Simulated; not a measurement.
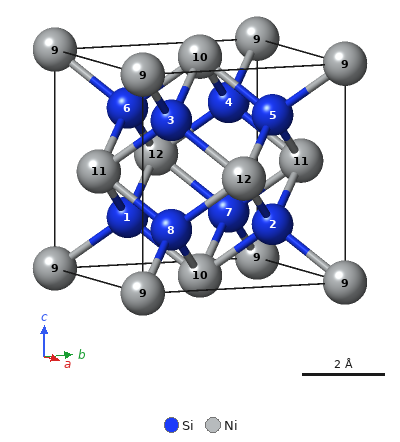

The input geometry (ball-and-stick view of the cell of the calculation, seen slightly off an axis; atoms are numbered from 1 in the order of the input). Near neighbours in the crystal (not all of them lie inside the picture): Si has 4 Ni at 2.33 Å; Ni has 8 Si at 2.33 Å.

**Single-point calculation of NiSi$_{2}$**

- system: NiSi$_{2}$ (Fm-3m, 12 atoms in the cell)
- method: DFT, PBEsol, plane waves, PAW, Ueff = 40 eV on Ni d, no spin polarisation

The structure derives from an entry of the Crystallography Open Database. Some settings of this run were made unusual or wrong on purpose. Figures and captions count atoms from 1; the log counts them from 0 in places.

### Input
```yaml
crystal:
  lattice:
    - [5.3914097097, 0.0, 0.0]
    - [0.0, -5.3914097097, 0.0]
    - [0.0, 0.0, -5.3914097097]
  atoms:
    - { symbol: Si, position: [0.25, 0.25, 0.25] }
    - { symbol: Si, position: [0.75, 0.75, 0.25] }
    - { symbol: Si, position: [0.75, 0.25, 0.75] }
    - { symbol: Si, position: [0.25, 0.75, 0.75] }
    - { symbol: Si, position: [0.75, 0.75, 0.75] }
    - { symbol: Si, position: [0.25, 0.25, 0.75] }
    - { symbol: Si, position: [0.25, 0.75, 0.25] }
    - { symbol: Si, position: [0.75, 0.25, 0.25] }
    - { symbol: Ni, position: [0.0, 0.0, 0.0] }
    - { symbol: Ni, position: [0.5, 0.5, 0.0] }
    - { symbol: Ni, position: [0.5, 0.0, 0.5] }
    - { symbol: Ni, position: [0.0, 0.5, 0.5] }
basis:
  ecutwfc: 420
kpoints:
  mp_grid: { grid: [10, 10, 10] }
hamiltonian:
  xc: pbesol
  hubbard: { sites: [{ species: Ni, l: d, u_eff: 40.0 }] }
scf:
  occupations: { method: gaussian, width: 0.15 }
  max_iter: 100
output:
  forces: true
  eigenvalues: true
  stress: true
```

Hardware: 1 thread of Intel Xeon @ 2.50GHz (Skylake/Cascade Lake), 32 GiB of memory available, shared host.

Run as:
```bash
dft run input.yaml --threads 1 --pin off --max-ram 2560MiB --backend cpu --events-out ev --progress --plain --runs-dir out
```

### Log
```
Si: projections on atomic orbitals take those of the free atom [Ne] 3s2 3p2, of charge +0.00 (hamiltonian.pseudopotentials.projection_atoms); the dataset's partial waves leave at most 6.1e-8 of an orbital's norm unspanned inside its sphere
Ni: projections on atomic orbitals take those of the free atom [Ne] 3s2 3p6 3d8 4s2, of charge +0.00 (hamiltonian.pseudopotentials.projection_atoms); the dataset's partial waves leave at most 1.6e-6 of an orbital's norm unspanned inside its sphere
Engine: dft, x86_64-unknown-linux-gnu
Pseudopotentials: kind: paw
Pseudopotential: Si, paw, valence charge 4, recommended cutoff 420 eV (normal), Si.paw
Pseudopotential: Ni, paw, valence charge 18, recommended cutoff 420 eV (normal), Ni.paw
Functional definition: PBEsol
  exchange = pbesol_x
  correlation = pbesol_c
Crystal: 12 atoms, lattice volume = 156.714 Å³
Basis set: ecut = 420 eV, 3071 PW (Γ), exchange–correlation on 80×80×80 points (8 copies of the dense FFT grid, shifted against one another)
Bands: 64, of which v1, the nominal top of the filled ones, is band 52 counted from 1 (51 counted from 0)
Symmetry: 192 space group operations
Space group: Fm-3m (ITA 225), of the structure as read, at distance tolerance 5.4e-5 Å
k-points: 56 of 1000
Non-local potential: Si, projectors of the file, l = 0: 2, l = 1: 2, l = 2: 2
Non-local potential: Ni, projectors of the file, l = 0: 3, l = 1: 2, l = 2: 3, l = 3: 1
PAW form: soft (Blöchl's): semilocal exchange-correlation on the pseudo side does not see the compensation charge
PAW frozen core: Si, regenerated for the run's functional, and the local potential with it (the file was generated under x = pbe(κ = 0.804, μ = 0.2195149727645171), c = pbe(β = 0.06672455060314922))
PAW frozen core: Ni, regenerated for the run's functional, and the local potential with it (the file was generated under x = pbe(κ = 0.804, μ = 0.2195149727645171), c = pbe(β = 0.06672455060314922))
PAW one-centre angular grid: Si, 110 points (default); XC on 64 Gauss nodes
PAW one-centre angular grid: Ni, 590 points (default); XC on 64 Gauss nodes
Initial density: superposition of atomic densities (chi_scale 0.1, normalization cell, long waves of neutral atoms under a Hubbard term (reshape's long-wave potential 0.00 eV rms, cloud 2.35 Å wide))
Initial wavefunctions: pseudopotential atomic-orbital guess
Functional: x = pbesol(κ = 0.804, μ = 0.12345679012345678), c = pbesol(β = 0.046)
SCF iter   1: F=—  HF=-28153.135239 eV  |F-HF|=—  |Δ(HF+E_count)|=         —  Δρ=2.55e-1  dr2=8.86e1  ethr=3.10e-3  ⟨swp⟩=7.7  Hψ=13745  notcnv=0  defer=1
preconditioner: auto → Kerker (q_TF=auto, 2.548 Å⁻¹)  [metal: Δε(μ)=0.032 eV  Ē_g=13.996 eV  σ=0.150 eV  W_gap=0.12  n_scr=32 (ndim 8)  ℏωp=25.2 eV  f_vac=0.000  D(μ)=2.55/eV (n_scr^D=18)]
SCF iter   2: F=—  HF=-28151.002412 eV  |F-HF|=—  |Δ(HF+E_count)|=    2.13e0  Δρ=6.47e-2  dr2=1.17e1  ethr=3.10e-3  ⟨swp⟩=3.9  Hψ=9918  notcnv=0  defer=214
SCF iter   3: F=—  HF=-28149.683562 eV  |F-HF|=—  |Δ(HF+E_count)|=    1.32e0  Δρ=6.66e-2  dr2=9.42e0  ethr=3.10e-3  ⟨swp⟩=2.4  Hψ=6787  notcnv=0  defer=214
SCF iter   4: F=—  HF=-28146.452011 eV  |F-HF|=—  |Δ(HF+E_count)|=    3.23e0  Δρ=2.21e-2  dr2=5.14e-1  ethr=3.10e-3  ⟨swp⟩=3.7  Hψ=6843  notcnv=0  defer=213
SCF iter   5: F=—  HF=-28146.694567 eV  |F-HF|=—  |Δ(HF+E_count)|=   2.43e-1  Δρ=6.45e-3  dr2=4.82e-2  ethr=4.94e-4  ⟨swp⟩=2.1  Hψ=6046  notcnv=0  defer=214
SCF iter   6: F=—  HF=-28146.686997 eV  |F-HF|=—  |Δ(HF+E_count)|=   7.57e-3  Δρ=2.34e-3  dr2=8.55e-3  ethr=4.63e-5  ⟨swp⟩=2.4  Hψ=6304  notcnv=0  defer=214
SCF iter   7: F=—  HF=-28146.686172 eV  |F-HF|=—  |Δ(HF+E_count)|=   8.25e-4  Δρ=9.40e-4  dr2=1.20e-3  ethr=8.22e-6  ⟨swp⟩=2.0  Hψ=5391  notcnv=0  defer=214
SCF iter   8: F=—  HF=-28146.685926 eV  |F-HF|=—  |Δ(HF+E_count)|=   2.46e-4  Δρ=2.60e-4  dr2=9.60e-5  ethr=1.15e-6  ⟨swp⟩=2.7  Hψ=6410  notcnv=0  defer=214
SCF iter   9: F=—  HF=-28146.685910 eV  |F-HF|=—  |Δ(HF+E_count)|=   1.58e-5  Δρ=2.38e-5  dr2=8.73e-7  ethr=9.23e-8  ⟨swp⟩=2.1  Hψ=5356  notcnv=0  defer=214
SCF iter  10: F=-28146.685910 eV  HF=-28146.685910 eV  |F-HF|=1.11e-9  |Δ(HF+E_count)|=   5.61e-9  Δρ=1.59e-6  dr2=3.36e-9  ethr=9.62e-11  ⟨swp⟩=13.2  Hψ=19398  notcnv=0
SCF 1 converged in 10 iterations: F = -28146.685910 eV  dr2 = 3.36e-9
  greatest PAW one-centre occupation: 1.010 electrons in one spin orbital (limit 2), on the Ni atom at site 11 (counted from 0), in its partial waves of l = 1
```

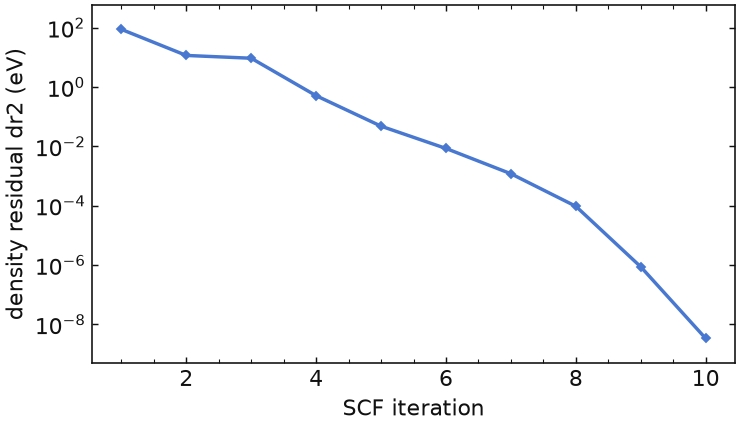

Convergence of the self-consistent field: density residual dr2 against the SCF iteration. The residual falls at every step.

```
SCF converged after 10 iterations
Free energy (F): -28146.685910 eV
Harris-Foulkes:  -28146.685910 eV  (|F-HF|=1.11e-9)
Internal energy: -28146.662552 eV  (E = F + TS)
E sigma→0 (E₀):  -28146.674231 eV
Entropy (-TS):   -0.023358 eV (-1.947 meV/atom)
Fermi energy:    12.079497 eV
--- Per-component energies (eV) ---
  E_band       = -1530.674917
  E_kinetic    = 1539.671564
  E_local      = -20345.253964  (includes V_loc(G=0)·N_el)
  E_nonlocal   = 2950.286829
  E_hartree    = 9115.980265
  E_xc         = -779.743587
  E_vxc        = -818.223303  (∫ρ·V_xc dr)
  E_hubbard    = 28.296876  (on-site DFT+U / exact-exchange correction)
  E_vhub       = -713.968253  (the Hubbard potential's part of the band-sum identity)
  E_paw        = -10518.185081  (= ΣΔE_a)
  E_vpaw       = -2375.144492  (= ΣTr[D̂ρ^β])
  E_aug_tail   = 0.001886  (compensation charges beyond the density's cutoff)
  E_ewald      = -10138.758982
  E_core_change = 1.041641  (= ΣΔE_core)
  E_smearing   = -0.023358  (= −TS)
  E_closure    = 0.000000  (closes the sum)
  Σ components = -28146.685910   (vs F -28146.685910, Δ=0.00e0)
--- Forces (eV/Å), atoms counted from 1 ---
  atom   1  Si     0.00000000     0.00000000     0.00000000
  atom   2  Si    -0.00000000    -0.00000000     0.00000000
  atom   3  Si     0.00000000    -0.00000000    -0.00000000
  atom   4  Si    -0.00000000    -0.00000000     0.00000000
  atom   5  Si     0.00000000     0.00000000    -0.00000000
  atom   6  Si    -0.00000000    -0.00000000    -0.00000000
  atom   7  Si    -0.00000000    -0.00000000     0.00000000
  atom   8  Si    -0.00000000     0.00000000    -0.00000000
  atom   9  Ni    -0.00000000    -0.00000000    -0.00000000
  atom  10  Ni    -0.00000000     0.00000000     0.00000000
  atom  11  Ni     0.00000000     0.00000000     0.00000000
  atom  12  Ni    -0.00000000    -0.00000000    -0.00000000
  max |Σ_I F_I| component: 1.73e-18 eV/Å
--- Stress (GPa, compression-positive) ---
       12.056664       0.000000      -0.000000
        0.000000      12.056664      -0.000000
       -0.000000       0.000000      12.056664
  P = ⅓ Tr σ = 12.0567 GPa (120.567 kbar)
--- Band table (eV; the first three rows and the last of 56) ---
  k-point 0: bands = ["-81.9926", "-81.9926", "-81.9926", "-81.9913", "-42.8583", "-42.8583", "-42.8583", "-42.8569", "-42.8569", "-42.8569", "-42.8569", "-42.8569", "-42.8569", "-42.8559", "-42.8559", "-42.8559", "-2.4045", "-2.4045", "-2.4045", "-2.1762", "-2.1762", "-2.1762", "-2.0709", "-2.0709", "-1.5968", "-1.5968", "-1.5968", "-1.4486", "-1.4486", "-1.4486", "-1.1202", "-1.1202", "-1.1202", "-1.1202", "-1.1202", "-1.1202", "-0.8271", "3.0600", "3.0600", "3.0600", "6.1200", "6.1200", "6.1200", "8.5540", "8.5540", "8.5540", "8.5540", "8.5540", "8.5540", "10.1004", "10.1004", "10.1004", "12.3692", "13.5049", "13.5049", "13.5049", "14.5783", "14.5783", "14.5784", "16.0180", "16.0180", "16.0180", "17.4707", "17.4707"]
  k-point 1: bands = ["-81.9925", "-81.9924", "-81.9924", "-81.9913", "-42.8583", "-42.8583", "-42.8583", "-42.8569", "-42.8569", "-42.8569", "-42.8569", "-42.8568", "-42.8568", "-42.8559", "-42.8559", "-42.8559", "-2.3854", "-2.3854", "-2.3755", "-2.1703", "-2.1666", "-2.1666", "-2.0661", "-2.0596", "-1.6087", "-1.6077", "-1.6077", "-1.4684", "-1.4480", "-1.4480", "-1.1793", "-1.1793", "-1.1339", "-1.1339", "-1.1189", "-1.1189", "-0.7775", "2.7863", "3.1705", "3.1705", "6.1499", "6.1499", "6.4874", "8.1243", "8.1243", "8.4557", "8.4557", "8.6218", "8.6218", "10.1119", "10.5770", "10.5770", "12.0748", "13.1109", "13.1109", "13.8988", "14.5951", "14.7785", "14.7785", "15.8593", "16.4933", "16.4933", "16.8943", "17.5207"]
  k-point 2: bands = ["-81.9924", "-81.9922", "-81.9922", "-81.9913", "-42.8582", "-42.8582", "-42.8581", "-42.8570", "-42.8570", "-42.8569", "-42.8569", "-42.8568", "-42.8568", "-42.8563", "-42.8560", "-42.8560", "-2.3284", "-2.3284", "-2.2938", "-2.1537", "-2.1403", "-2.1403", "-2.0566", "-2.0268", "-1.6433", "-1.6381", "-1.6381", "-1.5266", "-1.4436", "-1.4436", "-1.3335", "-1.3335", "-1.1723", "-1.1723", "-1.1155", "-1.1155", "-0.6285", "2.1976", "3.4781", "3.4781", "6.2375", "6.2375", "7.3558", "7.3675", "7.3675", "8.2016", "8.2016", "8.8230", "8.8230", "10.1506", "11.4751", "11.4751", "11.6007", "12.3458", "12.3458", "14.6474", "14.6691", "15.1462", "15.3383", "15.3383", "16.0932", "17.4994", "17.4994", "17.6705"]
  k-point 55: bands = ["-81.9913", "-81.9913", "-81.9913", "-81.9913", "-42.8584", "-42.8584", "-42.8584", "-42.8584", "-42.8564", "-42.8564", "-42.8564", "-42.8564", "-42.8564", "-42.8564", "-42.8564", "-42.8564", "-2.1750", "-2.1750", "-2.1750", "-2.1750", "-1.8864", "-1.8864", "-1.8864", "-1.8864", "-1.8864", "-1.8864", "-1.8864", "-1.8864", "-1.3206", "-1.3206", "-1.3206", "-1.3206", "-1.3206", "-1.3206", "-1.3206", "-1.3206", "2.8701", "2.8701", "2.8701", "2.8701", "3.9122", "3.9122", "3.9122", "3.9122", "11.7931", "11.7931", "11.7931", "11.7931", "11.7931", "11.7931", "11.7931", "11.7931", "13.8952", "13.8952", "13.8952", "13.8952", "13.8952", "13.8952", "13.8952", "13.8952", "14.3883", "14.3884", "14.3884", "14.3884"]
Occupation matrices written to [file]
```

### What the run reported

| quantity | value |
| --- | --- |
| outcome | converged |
| space group (tolerance 0.01 Å) | Fm-3m (225) |
| electrons treated | 104 |
| free energy | −28146.6859 eV |
| Fermi energy | 12.079 eV |
| gap on the k-point mesh | none (metallic) |
| pressure | 12.06 GPa |
| largest force (length of the vector) | under 0.001 eV/Å |
| wall time | 55 s |
| peak memory | 1.1 GiB |

### What went wrong

A setting was made wrong on purpose: an enormous or negative U (`hamiltonian.hubbard`). Such a U drives the occupations to unphysical values. The program still converged, but the numbers can't be taken as results for the intended system.
